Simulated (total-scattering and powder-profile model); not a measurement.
# SrFeO₂F: the same powder, randomly packed and textured

SrFeO₂F (space group C2/m, No. 12); a = 8.059 Å, b = 7.863 Å, c = 5.700 Å and β = 134.6° (computed by DFT). The lines were simulated for Cu Kα₁ and Kα₂ radiation, once for crystallites that point in all directions alike and once for a sample with a preferred orientation. Lines that stand closer than their width are drawn as one, and each pattern is scaled to its own strongest.

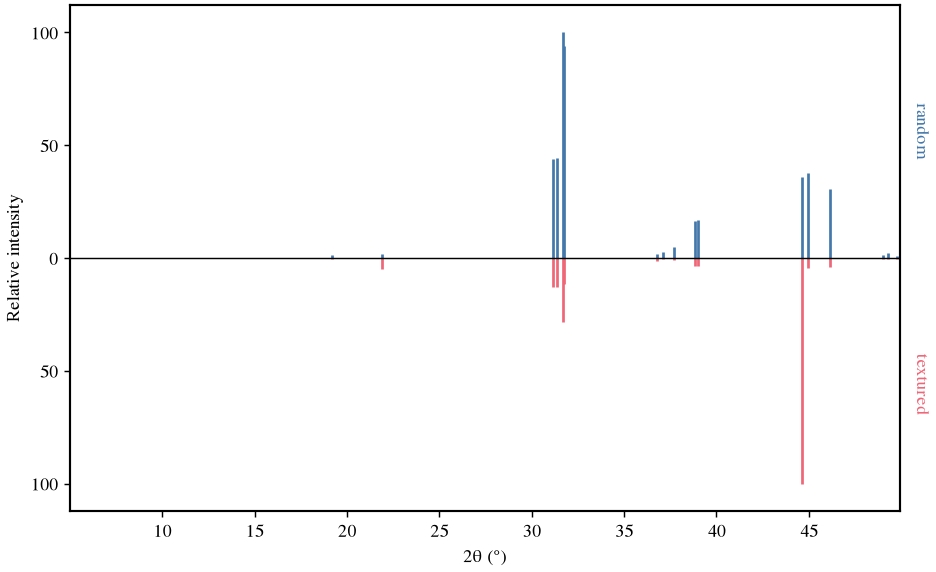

The clearest sign is the peak at 31.8°, (221̄): 94 % of the strongest in the random powder, 12 % in the textured one. The texture follows the March–Dollase function with parameter 0.5, under 1: crystallites lie mostly with (001) planes parallel to the sample's surface, as plates do, and reflections of planes near to them gain. Positions don't change, so such a pattern still fits the lattice but not the intensities that the structure alone would give. Whether SrFeO₂F takes this structure at room conditions isn't tested here.
